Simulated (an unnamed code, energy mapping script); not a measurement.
## FeI2: J from the energies of magnetic orders

How strongly do the moments of FeI2 couple under HSE06? The plan is to run several orders and fit a Heisenberg model.

Calculated with the unnamed code; HSE06; plane waves, collinear spin, no spin–orbit coupling.

The database entry behind the starting cell has ideal inner coordinates that were not refined, so it need not match the best structure at ambient conditions.

### 1. Set-up

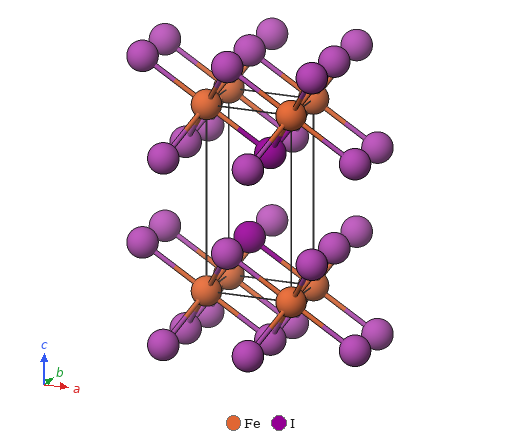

The starting structure, seen slightly off an axis (iron orange, iodine purple). Some periodic images of atoms are drawn too.

As a file:

```cif
data_structure
_symmetry_space_group_name_H-M 'P 1'
_symmetry_Int_Tables_number 1
_cell_length_a 4.0400
_cell_length_b 4.0400
_cell_length_c 6.7500
_cell_angle_alpha 90.000
_cell_angle_beta 90.000
_cell_angle_gamma 120.000
_cell_volume 95.41
loop_
_atom_site_label
_atom_site_type_symbol
_atom_site_fract_x
_atom_site_fract_y
_atom_site_fract_z
_atom_site_occupancy
Fe1 Fe 0.00000 0.00000 0.00000 1
I2 I 0.33333 0.66667 0.25000 1
I3 I 0.66667 0.33333 0.75000 1
```

A hybrid functional removes part of the self-interaction of all shells with no element-specific parameter, at many times the cost.

### 2. Order 1: parallel, cell A of 6 atoms

Each cell gets its own parallel run on the same mesh, so that most of the mesh error cancels in the differences.

The input, input.yaml:

```yaml
crystal:
  lattice:
    - [-4.04, 0.0, 0.0]
    - [0.0, 6.997485262, 0.0]
    - [2.02, -3.498742631, -6.75]
  atoms:
    - { symbol: Fe, position: [0.0, 0.0, 0.0], spin: 4.0 }
    - { symbol: Fe, position: [0.5, 0.5, 0.0], spin: 4.0 }
    - { symbol: I, position: [0.875, 0.208333334, 0.75] }
    - { symbol: I, position: [0.375, 0.708333333, 0.75] }
    - { symbol: I, position: [0.125, 0.791666666, 0.25] }
    - { symbol: I, position: [0.625, 0.291666667, 0.25] }
magnetization:
  spin_polarized: true
kpoints:
  mp_grid: { grid: [5, 3, 5] }
hamiltonian:
  xc: hse06
scf:
  occupations: { method: fermi_dirac, width: 0.05 }
output:
  eigenvalues: true
```

Command:

```
dft run input.yaml --threads 4 --pin off --max-ram 8192MiB --backend cpu --events-out ev --progress --plain --runs-dir out
```

Numbers of over 12 decimals in the logs are rounded to 6 here.

What it wrote:

```text
Engine: dft, aarch64-unknown-linux-gnu
Pseudopotentials: kind: paw
Pseudopotential: Fe, paw, valence charge 16, recommended cutoff 420 eV (normal), Fe.paw
Pseudopotential: I, paw, valence charge 17, recommended cutoff 420 eV (normal), I.paw
Functional definition: HSE06
  parameter a = 0.25
  parameter omega = 0.11/bohr
  exchange = pbe_x - a*pbe_x_sr(omega) + a*exact_x_sr(omega)
  correlation = pbe_c
Crystal: 6 atoms, lattice volume = 190.821 Å³
Basis set: ecut = 420 eV, 3759 PW (Γ)
Bands: 65, of which v1, the nominal top of the filled ones, is band 50 counted from 1 (49 counted from 0)
Symmetry: 8 space group operations
Space group: P-3m1 (ITA 164), of the structure as read, at distance tolerance 5.8e-5 Å
Magnetic group: BNS 164.85 (UNI 1315), of the structure as read, at distance tolerance 5.8e-5 Å
k-points: 24 of 75
Non-local potential: Fe, projectors of the file, l = 0: 3, l = 1: 2, l = 2: 3, l = 3: 1
Non-local potential: I, projectors of the file, l = 0: 2, l = 1: 2, l = 2: 2, l = 3: 2
PAW form: soft (Blöchl's): semilocal exchange-correlation on the pseudo side does not see the compensation charge
PAW frozen core: Fe, regenerated for the run's functional, and the local potential with it (the file was generated under x = pbe(κ = 0.804, μ = 0.219515), c = pbe(β = 0.066725))
PAW frozen core: I, regenerated for the run's functional, and the local potential with it (the file was generated under x = pbe(κ = 0.804, μ = 0.219515), c = pbe(β = 0.066725))
PAW one-centre angular grid: Fe, 590 points (default); XC on 64 Gauss nodes
PAW one-centre angular grid: I, 590 points (default); XC on 96 Gauss nodes
Initial density: superposition of atomic densities (chi_scale 0.1, normalization cell, long waves kept (reshape's long-wave potential 0.11 eV rms))
Starting moments: Σ|m| = 8 μB on 2 of 6 sites
Initial wavefunctions: pseudopotential atomic-orbital guess
Functional: x = pbe(κ = 0.804, μ = 0.219515), c = pbe(β = 0.066725), warm-up for x = pbe(κ = 0.804, μ = 0.219515) + 0.25 (exact − pbe) at short range (hse, ω = 0.207870 Å⁻¹), c = pbe(β = 0.066725); HSE06 as pw.x's `hse` composes it (authors' and Libxc's form: `xc: wpbeh`)
SCF iter   1: F=—  HF=-39027.554119 eV  |F-HF|=—  |Δ(HF+E_count)|=         —  Δρ=2.73e-1 (↑3.35e-2 ↓2.73e-1)  dr2=2.36e2  dr2_m=2.92e1  M=1.314 μB ∫|m|=1.480 μB  β_m=0.30  ethr=1.00e-1  ⟨swp⟩=8.3  Hψ=8867  notcnv=0
preconditioner: auto → Kerker (q_TF=auto, 2.450 Å⁻¹)  [metal: Δε(μ)=0.012 eV  Ē_g=9.562 eV  σ=0.050 eV  W_gap=0.06  n_scr=46 (ndim 8)  ℏωp=17.8 eV  f_vac=0.064  D(μ)=5.73/eV (n_scr^D=38)]
spin=Collinear: Kerker preconditioning applied to the charge; magnetization (m = ρ↑ − ρ↓) channel mixes plain (no charge-response kernel on spin).
SCF iter   2: F=—  HF=-39019.205778 eV  |F-HF|=—  |Δ(HF+E_count)|=    8.35e0  Δρ=9.83e-2 (↑6.60e-2 ↓9.83e-2)  dr2=3.20e1  dr2_m=1.07e0  M=8.000 μB ∫|m|=8.011 μB  β_m=1.00  ethr=1.00e-1  ⟨swp⟩=4.0  Hψ=7349  notcnv=0  defer=1
SCF iter   3: F=—  HF=-39013.357281 eV  |F-HF|=—  |Δ(HF+E_count)|=    5.85e0  Δρ=3.92e-2 (↑2.74e-2 ↓3.92e-2)  dr2=5.47e0  dr2_m=6.98e-2  M=8.000 μB ∫|m|=8.041 μB  β_m=1.00  ethr=3.20e-2  ⟨swp⟩=3.4  Hψ=6799  notcnv=0
SCF iter   4: F=—  HF=-39013.108978 eV  |F-HF|=—  |Δ(HF+E_count)|=   2.48e-1  Δρ=3.92e-2 (↑9.17e-3 ↓3.92e-2)  dr2=6.33e0  dr2_m=4.98e-1  M=7.211 μB ∫|m|=7.237 μB  β_m=0.30  ethr=5.47e-3  ⟨swp⟩=4.2  Hψ=8468  notcnv=0  defer=7
iter 5 solved again at ethr=1.74e-4 eV; its pass at ethr=5.47e-3 eV (dr2=1.74e-1 eV) is discarded
SCF iter   5: F=—  HF=-39012.850809 eV  |F-HF|=—  |Δ(HF+E_count)|=   2.58e-1  Δρ=8.95e-3 (↑8.95e-3 ↓7.34e-3)  dr2=1.62e-1  dr2_m=9.33e-2  M=8.000 μB ∫|m|=8.026 μB  β_m=1.00  ethr=1.74e-4  ⟨swp⟩=5.6  Hψ=14366  notcnv=0  defer=17
SCF iter   6: F=—  HF=-39012.903297 eV  |F-HF|=—  |Δ(HF+E_count)|=   5.25e-2  Δρ=9.78e-3 (↑5.58e-3 ↓9.78e-3)  dr2=5.02e-1  dr2_m=9.35e-3  M=8.000 μB ∫|m|=8.042 μB  β_m=1.00  ethr=1.62e-4  ⟨swp⟩=4.6  Hψ=8442  notcnv=0  defer=6
SCF iter   7: F=—  HF=-39012.882498 eV  |F-HF|=—  |Δ(HF+E_count)|=   2.08e-2  Δρ=4.21e-3 (↑1.50e-3 ↓4.21e-3)  dr2=3.16e-2  dr2_m=8.81e-3  M=8.000 μB ∫|m|=8.034 μB  β_m=0.30  ethr=1.62e-4  ⟨swp⟩=4.5  Hψ=8574  notcnv=0  defer=3
SCF iter   8: F=—  HF=-39012.939913 eV  |F-HF|=—  |Δ(HF+E_count)|=   5.74e-2  Δρ=3.72e-3 (↑1.59e-3 ↓3.72e-3)  dr2=4.28e-2  dr2_m=4.87e-3  M=8.000 μB ∫|m|=8.034 μB  β_m=0.30  ethr=3.16e-5  ⟨swp⟩=3.0  Hψ=5814  notcnv=0  defer=2
SCF iter   9: F=—  HF=-39012.979099 eV  |F-HF|=—  |Δ(HF+E_count)|=   3.92e-2  Δρ=3.84e-3 (↑2.10e-3 ↓3.84e-3)  dr2=7.11e-2  dr2_m=4.67e-3  M=8.000 μB ∫|m|=8.034 μB  β_m=0.30  ethr=3.16e-5  ⟨swp⟩=3.1  Hψ=6720  notcnv=0  defer=4
[...]
spin-set hold released at iteration 13 (site moments contracting): the magnetisation degrees of freedom join the quasi-Newton model from the next iteration; the mixer history was flushed
[...]
SCF 1 converged in 29 iterations: F = -39013.008914 eV  dr2 = 4.11e-10
  greatest PAW one-centre occupation: 1.004 electrons in one spin orbital (limit 2), on the Fe atom at site 1 (counted from 0), in its partial waves of l = 1
Initial density: handed on by an earlier stage of this run
Starting moments: Σ|m| = 8 μB on 2 of 6 sites; this step starts from the density that it was given
[...]
SCF 6 stopped early in 12 iterations: F = -39031.813576 eV  dr2 = 9.80e-6
hybrid outer 5: dexx = +1.233e-1 eV, tail = 4.17e-3 eV, Δε = 2.41e-1 eV (about 1.66e-1 eV left of the loop's levels)
Exchange kernel: α = 0.2500, screened, ω = 0.2079 Å⁻¹, Wigner–Seitz truncation, v(0) = 1046.1467 eV·Å³, q-mesh 5×3×5, nearest image of the exchange supercell L = 20.20 Å, pair-density grid 27×45×48, without the augmentation charges, whose exchange is taken in its separable form by FFT convolution over the k-point mesh (the finest that the files' search goes to), smooth part of the exact exchange by density-matrix convolution
Frozen-core exchange: fock
[...]
preconditioner: auto → none  [insulator: Δε(μ)=2.262 eV  Ē_g=11.094 eV  σ=0.050 eV  W_gap=1.00  n_scr=46 (ndim 8)  ℏωp=17.8 eV  f_vac=0.085  D(μ)=0.00/eV (n_scr^D=0)]
[...]
SCF iter   3: F=—  HF=-39031.813639 eV  |F-HF|=—  |Δ(HF+E_count)|=   2.10e-6  Δρ=1.84e-4 (↑1.22e-5 ↓1.84e-4)  dr2=1.73e-5  dr2_m=1.65e-5  M=8.000 μB ∫|m|=8.068 μB  β_m=0.57  ethr=3.40e-8  ⟨swp⟩=2.5  Hψ=5568  notcnv=0  defer=2
iter 4 solved again at ethr=5.90e-10 eV; its pass at ethr=1.24e-8 eV (dr2=5.90e-7 eV) is discarded
SCF iter   4: F=—  HF=-39031.813653 eV  |F-HF|=—  |Δ(HF+E_count)|=   1.34e-5  Δρ=2.66e-5 (↑7.34e-6 ↓2.66e-5)  dr2=4.63e-6  dr2_m=1.72e-7  M=8.000 μB ∫|m|=8.068 μB  β_m=0.78  ethr=5.90e-10  ⟨swp⟩=3.6  Hψ=12482  notcnv=0  defer=12
SCF iter   5: F=—  HF=-39031.813661 eV  |F-HF|=—  |Δ(HF+E_count)|=   8.48e-6  Δρ=3.61e-5 (↑8.34e-6 ↓3.61e-5)  dr2=5.36e-6  dr2_m=5.71e-7  M=8.000 μB ∫|m|=8.068 μB  β_m=0.86  ethr=5.90e-10  ⟨swp⟩=4.6  Hψ=8747  notcnv=0  defer=2
SCF iter   6: F=—  HF=-39031.813675 eV  |F-HF|=—  |Δ(HF+E_count)|=   1.36e-5  Δρ=3.84e-5 (↑2.26e-5 ↓3.84e-5)  dr2=1.14e-5  dr2_m=4.83e-7  M=8.000 μB ∫|m|=8.068 μB  β_m=0.67  ethr=5.90e-10  ⟨swp⟩=5.0  Hψ=11028  notcnv=0  defer=2
SCF iter   7: F=—  HF=-39031.813678 eV  |F-HF|=—  |Δ(HF+E_count)|=   3.15e-6  Δρ=1.89e-5 (↑1.38e-5 ↓1.89e-5)  dr2=9.84e-7  dr2_m=2.62e-7  M=8.000 μB ∫|m|=8.068 μB  β_m=0.65  ethr=5.90e-10  ⟨swp⟩=5.0  Hψ=9856  notcnv=0  defer=2
SCF iter   8: F=—  HF=-39031.813681 eV  |F-HF|=—  |Δ(HF+E_count)|=   3.00e-6  Δρ=9.22e-6 (↑8.68e-6 ↓9.22e-6)  dr2=2.80e-7  dr2_m=8.10e-8  M=8.000 μB ∫|m|=8.068 μB  β_m=0.71  ethr=5.90e-10  ⟨swp⟩=4.8  Hψ=8109  notcnv=0  defer=2
SCF iter   9: F=-39031.813682 eV  HF=-39031.813682 eV  |F-HF|=2.80e-9  |Δ(HF+E_count)|=   1.15e-6  Δρ=2.05e-6 (↑1.42e-6 ↓2.05e-6)  dr2=1.04e-8  dr2_m=4.18e-9  M=8.000 μB ∫|m|=8.068 μB  ethr=1.84e-10  ⟨swp⟩=5.1  Hψ=8740  notcnv=0  defer=2
SCF 7 converged in 9 iterations: F = -39031.813682 eV  dr2 = 1.04e-8
hybrid outer 6: dexx = +3.451e-4 eV, tail = 2.94e-6 eV, Δε = 1.60e-2 eV (about 3.58e-3 eV left of the loop's levels)
Exchange kernel: α = 0.2500, screened, ω = 0.2079 Å⁻¹, Wigner–Seitz truncation, v(0) = 1046.1467 eV·Å³, q-mesh 5×3×5, nearest image of the exchange supercell L = 20.20 Å, pair-density grid 27×45×48, without the augmentation charges, whose exchange is taken in its separable form by FFT convolution over the k-point mesh (the finest that the files' search goes to), smooth part of the exact exchange by density-matrix convolution
Frozen-core exchange: fock
SCF iter   1: F=—  HF=-39031.813692 eV  |F-HF|=—  |Δ(HF+E_count)|=         —  Δρ=5.82e-6 (↑1.85e-6 ↓5.82e-6)  dr2=2.15e-8  dr2_m=2.36e-8  M=8.000 μB ∫|m|=8.068 μB  β_m=0.30  ethr=4.26e-9  ⟨swp⟩=5.5  Hψ=7299  notcnv=0
preconditioner: auto → none  [insulator: Δε(μ)=2.263 eV  Ē_g=11.094 eV  σ=0.050 eV  W_gap=1.00  n_scr=46 (ndim 8)  ℏωp=17.8 eV  f_vac=0.085  D(μ)=0.00/eV (n_scr^D=0)]
SCF iter   2: F=-39031.813692 eV  HF=-39031.813692 eV  |F-HF|=5.24e-9  |Δ(HF+E_count)|=   3.99e-7  Δρ=4.83e-6 (↑1.42e-6 ↓4.83e-6)  dr2=1.56e-8  dr2_m=1.62e-8  M=8.000 μB ∫|m|=8.068 μB  ethr=1.09e-11  ⟨swp⟩=4.1  Hψ=6805  notcnv=0  defer=2
SCF 8 converged in 2 iterations: F = -39031.813692 eV  dr2 = 1.56e-8
hybrid outer 7: dexx = +3.082e-8 eV, tail = 3.12e-7 eV, Δε = 3.03e-4 eV (about 6.50e-4 eV left of the loop's levels)
this state was not tested for a lower state beside it, because the functional holds exact exchange (a hybrid, or Hartree-Fock), whose exchange loop this test does not read (fock_operator); the stability check (scf.self_checks: high) cannot read this state: a pseudopotential is PAW: the check reads norm-conserving sets alone
hybrid SCF converged: 7 outer / 60 inner (+29 warm-up), last move |dexx| = 3.08e-8 eV, tail = 3.12e-7 eV
Magnetization: 8.0000 μB (54.0000 up, 46.0000 down)
Absolute magnetization: 8.0680 μB (∫|ρ↑−ρ↓|, with the PAW one-centre terms)
Spin contamination: 0.0236 ħ² per cell (⟨S²⟩ above its minimum at these occupations)
Per-site moments (μB) at R_I (Å): [(3.673071, 1.187555), (3.673071, 1.187555), (0.092040, 1.187555), (0.092040, 1.187555), (0.092040, 1.187555), (0.092040, 1.187555)]
Free energy (F): -39031.813692 eV
Frozen-core exchange: fock
Harris-Foulkes:  -39031.813692 eV  (|F-HF|=5.24e-9)
Internal energy: -39031.813692 eV  (E = F + TS)
E sigma→0 (E₀):  -39031.813692 eV
Fermi energy:    7.533113 eV
--- Per-component energies (eV) ---
  E_band       = -2491.182361
  E_kinetic    = 1430.103451
  E_local      = -14676.622614  (includes V_loc(G=0)·N_el)
  E_nonlocal   = 105.676932
  E_hartree    = 6997.992900
  E_xc         = -593.673412
  E_vxc        = -642.309565  (∫ρ·V_xc dr)
  E_exx        = -352.910227  (= α·E_x^exact, valence–valence)
  E_paw        = -21824.541037  (= ΣΔE_a)
  E_vpaw       = -1998.194668  (= ΣTr[D̂ρ^β])
  E_aug_tail   = 0.001712  (compensation charges beyond the density's cutoff)
  E_ewald      = -10116.003873
  E_core_change = -1.837524  (= ΣΔE_core)
  E_smearing   = -0.000000  (= −TS)
  E_closure    = -0.000000  (closes the sum)
  Σ components = -39031.813692   (vs F -39031.813692, Δ=0.00e0)
--- Band table (eV; the first three rows and the last of 48) ---
  k-point 0 ↑: bands = [... 46 lower, 4.6375, 5.6783, 5.7249, 5.8403, 5.9027, 5.9430, 6.1932, 6.2458, ... 11 higher]
  k-point 1 ↑: bands = [... 46 lower, 4.5323, 5.2919, 5.6739, 5.8348, 5.8703, 5.8704, 6.2674, 6.3207, ... 11 higher]
  k-point 2 ↑: bands = [... 46 lower, 4.2439, 4.3968, 5.4871, 5.7584, 5.7927, 6.0734, 6.3542, 6.4093, ... 11 higher]
  k-point 23 ↓: bands = [... 46 lower, 9.3370, 9.4362, 9.7243, 9.7425, 9.9869, 10.0251, 10.6066, 10.6514, ... 11 higher]
```

Run time: 8.4 min. Hardware: 4 threads of Arm Neoverse V2, shared host; peak memory 6.3 GiB; 32 min of CPU time.

Spin moment in the sphere by atom:

| atom | spin moment in the sphere (μB) |
| --- | --- |
| Fe1 | 3.67 |
| Fe2 | 3.67 |
| I3 | 0.09 |
| I4 | 0.09 |
| I5 | 0.09 |
| I6 | 0.09 |

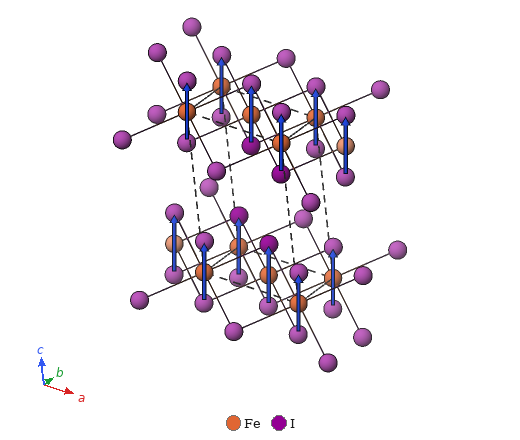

Spin moment in the sphere as arrows, the longest 3.67 μB. Up and down stand for the sign. Arrows give size and sign along the axis of quantisation, drawn up and down the page. Some periodic images of atoms are drawn too.

The run ends ferromagnetic.

### 3. Order 2: compensated +−, cell A of 6 atoms

This order reverses 4 of the 6 neighbours at 4.04 Å and 2 of the 2 neighbours at 6.75 Å, counted for an average magnetic atom.

Edit input.yaml of step 2 so:

```diff
@@ -7,3 +7,3 @@
     - { symbol: Fe, position: [0.0, 0.0, 0.0], spin: 4.0 }
-    - { symbol: Fe, position: [0.5, 0.5, 0.0], spin: 4.0 }
+    - { symbol: Fe, position: [0.5, 0.5, 0.0], spin: -4.0 }
     - { symbol: I, position: [0.875, 0.208333334, 0.75] }
```

What it wrote:

```text
[...]
Crystal: 6 atoms, lattice volume = 190.821 Å³
Basis set: ecut = 420 eV, 3759 PW (Γ)
Bands: 65, of which v1, the nominal top of the filled ones, is band 50 counted from 1 (49 counted from 0)
Symmetry: 4 space group operations
[...]
k-points: 24 of 75
[...]
Starting moments: Σ|m| = 8 μB on 2 of 6 sites
Starting magnetic order: antiferromagnet; a translation exchanges its spin sublattices: spin-degenerate at every k-point
[...]
the translation (0.5, 0.5, 0) carries every atom to within crystal.symmetry.tolerance of an atom of its element with the starting moment reversed, but both spin channels are solved: under a hybrid functional one channel is solved only on norm-conserving pseudopotentials (hamiltonian.pseudopotentials.kind)
SCF iter   1: F=—  HF=-39027.572765 eV  |F-HF|=—  |Δ(HF+E_count)|=         —  Δρ=1.95e-1 (↑1.94e-1 ↓1.95e-1)  dr2=2.36e2  dr2_m=2.93e1  M=0.000 μB ∫|m|=1.386 μB  β_m=0.30  ethr=1.00e-1  ⟨swp⟩=8.1  Hψ=8944  notcnv=0
[...]
SCF iter  24: F=—  HF=-39013.020396 eV  |F-HF|=—  |Δ(HF+E_count)|=   6.76e-4  Δρ=1.15e-2 (↑1.15e-2 ↓9.25e-3)  dr2=5.07e-1  dr2_m=5.10e-2  M=0.299 μB ∫|m|=7.436 μB  β_m=0.30  ethr=5.41e-5  ⟨swp⟩=2.3  Hψ=5691  notcnv=0  defer=6
[...]
spin-set hold released at iteration 24 (site moments' squared step at or under half its running peak, from the soft ceiling on): the magnetisation degrees of freedom join the quasi-Newton model from the next iteration; the mixer history was flushed
SCF iter  25: F=—  HF=-39013.070399 eV  |F-HF|=—  |Δ(HF+E_count)|=   5.00e-2  Δρ=2.48e-2 (↑2.48e-2 ↓2.39e-2)  dr2=3.18e0  dr2_m=4.68e-1  M=-0.779 μB ∫|m|=7.441 μB  β_m=0.14  ethr=5.41e-5  ⟨swp⟩=4.4  Hψ=8214  notcnv=0  defer=15  recentre
[...]
SCF iter  45: F=-39012.979121 eV  HF=-39012.979121 eV  |F-HF|=4.37e-11  |Δ(HF+E_count)|=  3.64e-11  Δρ=1.39e-7 (↑9.32e-8 ↓1.39e-7)  dr2=8.36e-11  dr2_m=1.17e-11  M=0.000 μB ∫|m|=7.436 μB  ethr=2.12e-12 (applied; sched 1.96e-12)  ⟨swp⟩=2.0  Hψ=5600  notcnv=0
SCF 1 converged in 45 iterations: F = -39012.979121 eV  dr2 = 8.36e-11
[...]
Frozen-core exchange: fock
[...]
SCF 2 stopped early in 7 iterations: F = -39031.811135 eV  dr2 = 8.29e-5
[...]
hybrid outer 1: dexx = +7.821e-1 eV, tail = 2.06e-3 eV
[...]
Frozen-core exchange: fock
[...]
SCF 3 converged in 9 iterations: F = -39031.809710 eV  dr2 = 1.49e-8
[...]
Frozen-core exchange: fock
[...]
SCF 4 converged in 2 iterations: F = -39031.809644 eV  dr2 = 3.17e-8
[...]
Magnetization: 0.0000 μB (50.0000 up, 50.0000 down)
Absolute magnetization: 7.8395 μB (∫|ρ↑−ρ↓|, with the PAW one-centre terms)
[...]
Per-site moments (μB) at R_I (Å): [(3.670996, 1.187555), (-3.670999, 1.187555), (-0.036416, 1.187555), (0.036419, 1.187555), (-0.036416, 1.187555), (0.036419, 1.187555)]
Free energy (F): -39031.809644 eV
Frozen-core exchange: fock
[...]
Internal energy: -39031.809644 eV  (E = F + TS)
E sigma→0 (E₀):  -39031.809644 eV
Fermi energy:    7.605023 eV
[...]
--- Band table (eV; the first three rows and the last of 48) ---
  k-point 0 ↑: bands = [... 46 lower, 5.9972, 6.0302, 6.0428, 6.2386, 8.8751, 9.5066, 9.8679, 10.4785, ... 11 higher]
  k-point 1 ↑: bands = [... 46 lower, 5.9395, 5.9481, 6.1072, 6.3187, 8.8703, 9.5202, 9.9267, 10.4076, ... 11 higher]
  k-point 2 ↑: bands = [... 46 lower, 5.8575, 5.8814, 6.1049, 6.4321, 8.8599, 9.5424, 10.0271, 10.3865, ... 11 higher]
  k-point 23 ↓: bands = [... 46 lower, 5.0051, 5.2051, 5.6077, 6.0300, 9.4108, 9.7176, 9.9309, 10.5792, ... 11 higher]
```

Run time: 4.7 min. Hardware: 4 threads; peak memory 6.3 GiB.

Spin moment in the sphere by atom:

| atom | spin moment in the sphere (μB) |
| --- | --- |
| Fe1 | 3.67 |
| Fe2 | -3.67 |
| I3 | -0.04 |
| I4 | 0.04 |
| I5 | -0.04 |
| I6 | 0.04 |

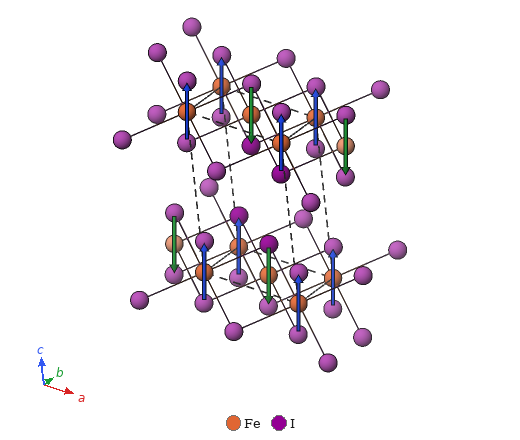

Spin moment in the sphere as arrows, the longest 3.67 μB. Up and down stand for the sign. Arrows give size and sign along the axis of quantisation, drawn up and down the page. The two directions have two colours. Some periodic images of atoms are drawn too.

The run ends antiferromagnetic, 2.02 meV a magnetic atom above the parallel order of its cell.

[end of part 1 of 2]

[Logs and program files are shortened in this print: banners, set-up blocks, solver, clock and traceback lines can be left out without a mark of their own.]

[Logs are printed without paths, hosts, clocks, repeated set-up lines and the standing remarks that a program may print on its own settings, such as how far it seeks lower states.]

[Hosts, paths, dates, database ids (printed as entryN), source tags and the programs' standing remarks are cut or masked in the printed files.]

[Where a cell is said to come from a database of computed structures, the database is the Materials Project.]
